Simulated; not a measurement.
**Rf³⁺: atomic calculation**

The rutherfordium ion Rf³⁺ in the configuration [Rn] 5f14 7s1 (high spin). Computed at this level: scalar-relativistic Kohn-Sham, r2SCAN, spin-polarised, spherical densities, finite nucleus (the in-house radial solver).

The input:
```
Z 104
configuration [Rn] 5f14 7s1
relativity scalar-relativistic
functional r2scan,r2scan
spin polarised
nucleus finite rms 5.9532 fm
c 137.035999084
```

Energies in input and log are in hartree, lengths in bohr (the nuclear radius in fm).

Hardware: 1 CPU thread, shared host.

Log:
```
1s      1   1.0000       -5800.41327928
2s      1   1.0000       -1142.19881356
2p      1   3.0000        -900.09506480
3s      1   1.0000        -300.74168977
3p      1   3.0000        -235.15220267
3d      1   5.0000        -188.72311890
4s      1   1.0000         -83.06225647
4p      1   3.0000         -61.71014940
4d      1   5.0000         -43.92650015
4f      1   7.0000         -26.44194247
5s      1   1.0000         -20.50533168
5p      1   3.0000         -13.62401655
5d      1   5.0000          -7.40123635
5f      1   7.0000          -1.70571331
6s      1   1.0000          -3.94189880
6p      1   3.0000          -2.29292925
7s      1   1.0000          -1.04720761
1s      2   1.0000       -5800.41270998
2s      2   1.0000       -1142.19848415
2p      2   3.0000        -900.09478314
3s      2   1.0000        -300.74148333
3p      2   3.0000        -235.15201506
3d      2   5.0000        -188.72286516
4s      2   1.0000         -83.06150708
4p      2   3.0000         -61.70931206
4d      2   5.0000         -43.92559336
4f      2   7.0000         -26.44119273
5s      2   1.0000         -20.50456871
5p      2   3.0000         -13.62329683
5d      2   5.0000          -7.39984253
5f      2   7.0000          -1.70247324
6s      2   1.0000          -3.94173371
6p      2   3.0000          -2.28918841
7s      2   0.0000          -0.96298389
Etot -38464.056904277444
Ekin 48112.31299704718
Encl -99911.72610226662
Eh 13927.12873791299
Exc -591.7725369709915
err 3.8099167308410347e-06
it 12
```

Slater integrals of the outer shells (hartree):

| integral | value |
| --- | --- |
| F0(7s,7s) | 0.3313 |
| F0(7s,5f) | 0.4173 |
| G3(7s,5f) | 0.0231 |
| F0(7s,6p) | 0.3970 |
| G1(7s,6p) | 0.0482 |
| F0(7s,6s) | 0.4089 |
| G0(7s,6s) | 0.0188 |
| F0(5f,5f) | 0.9749 |
| F2(5f,5f) | 0.4868 |
| F4(5f,5f) | 0.3196 |
| F6(5f,5f) | 0.2355 |
| F0(5f,6p) | 0.7255 |
| F2(5f,6p) | 0.3042 |
| G2(5f,6p) | 0.1772 |

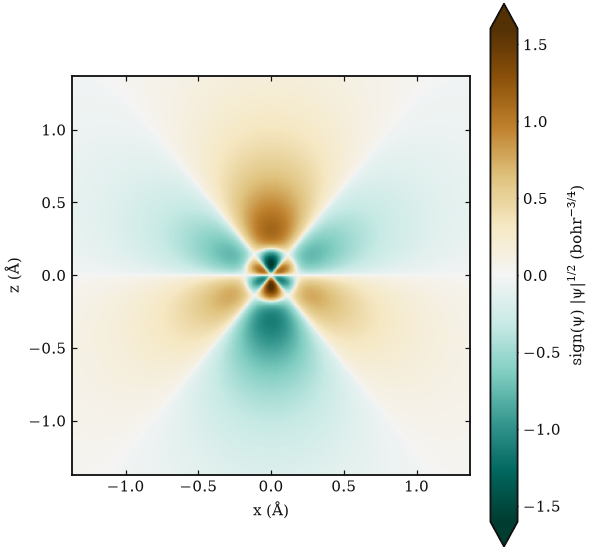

*The 5f(z³) orbital of up spin. The radial function comes from the spherical calculation and is multiplied by a real spherical harmonic; the overall sign is chosen so that the largest lobe of P(r) is positive; at the scalar-relativistic level it is the large component. In the xz plane through the nucleus, the colour gives the signed square root of ψ. (1 bohr = 0.529 Å.)*

It has the nodal plane xy and two cones about z and 1 radial node, at r = 0.344 bohr. The outermost maximum of P² lies at 0.740 bohr, ⟨r⟩ = 0.932 bohr, 90 % of the charge lies within 1.46 bohr, and the eigenvalue is −46.4 eV, with 7 electrons in the shell for this spin.

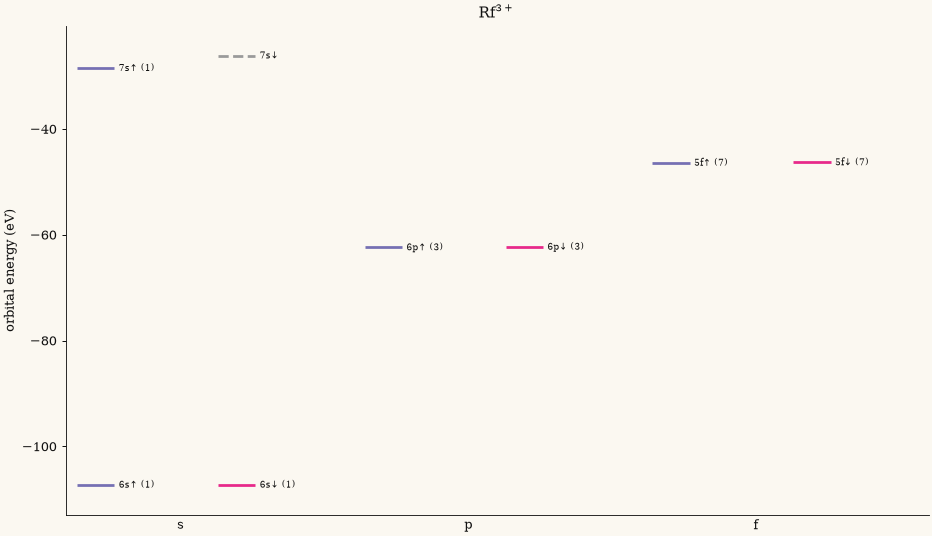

*The outer levels are drawn by angular momentum (occupations in brackets, up spins at the left of each column and down spins at the right, empty levels dashed).*

The highest occupied level is 7s up at −28.5 eV. From the top down the occupied levels run 7s up (−28.5 eV), 5f down (−46.3 eV), 5f up (−46.4 eV), 6p down (−62.3 eV), 6p up (−62.4 eV), 6s down (−107.3 eV), 6s up (−107.3 eV). The lowest empty level drawn is 7s down at −26.2 eV. The largest exchange splitting (down less up) among the shells drawn in both spins is that of 7s, 2.29 eV.

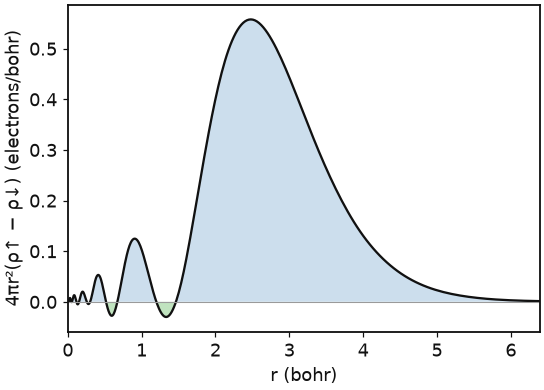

*The radial spin density.*

The curve integrates to 1 unpaired electron, held by 7s (+1). Its largest value, 0.558 electrons/bohr, lies near r = 2.5 bohr. Regions of the opposite sign hold 0.0082 electrons in all, from the polarisation of filled shells.

Key numbers:

- outcome: converged
- total energy: −38464.0569 hartree
- kinetic energy: 48112.3130 hartree
- electron–nucleus energy: −99911.7261 hartree
- Hartree energy: 13927.1287 hartree
- exchange–correlation energy: −591.772537 hartree
- radius at density 0.001 e/bohr³: 3.81 bohr
- SCF iterations: 12

Timing: the run behind this took 0.43 s on one thread (processor not recorded).
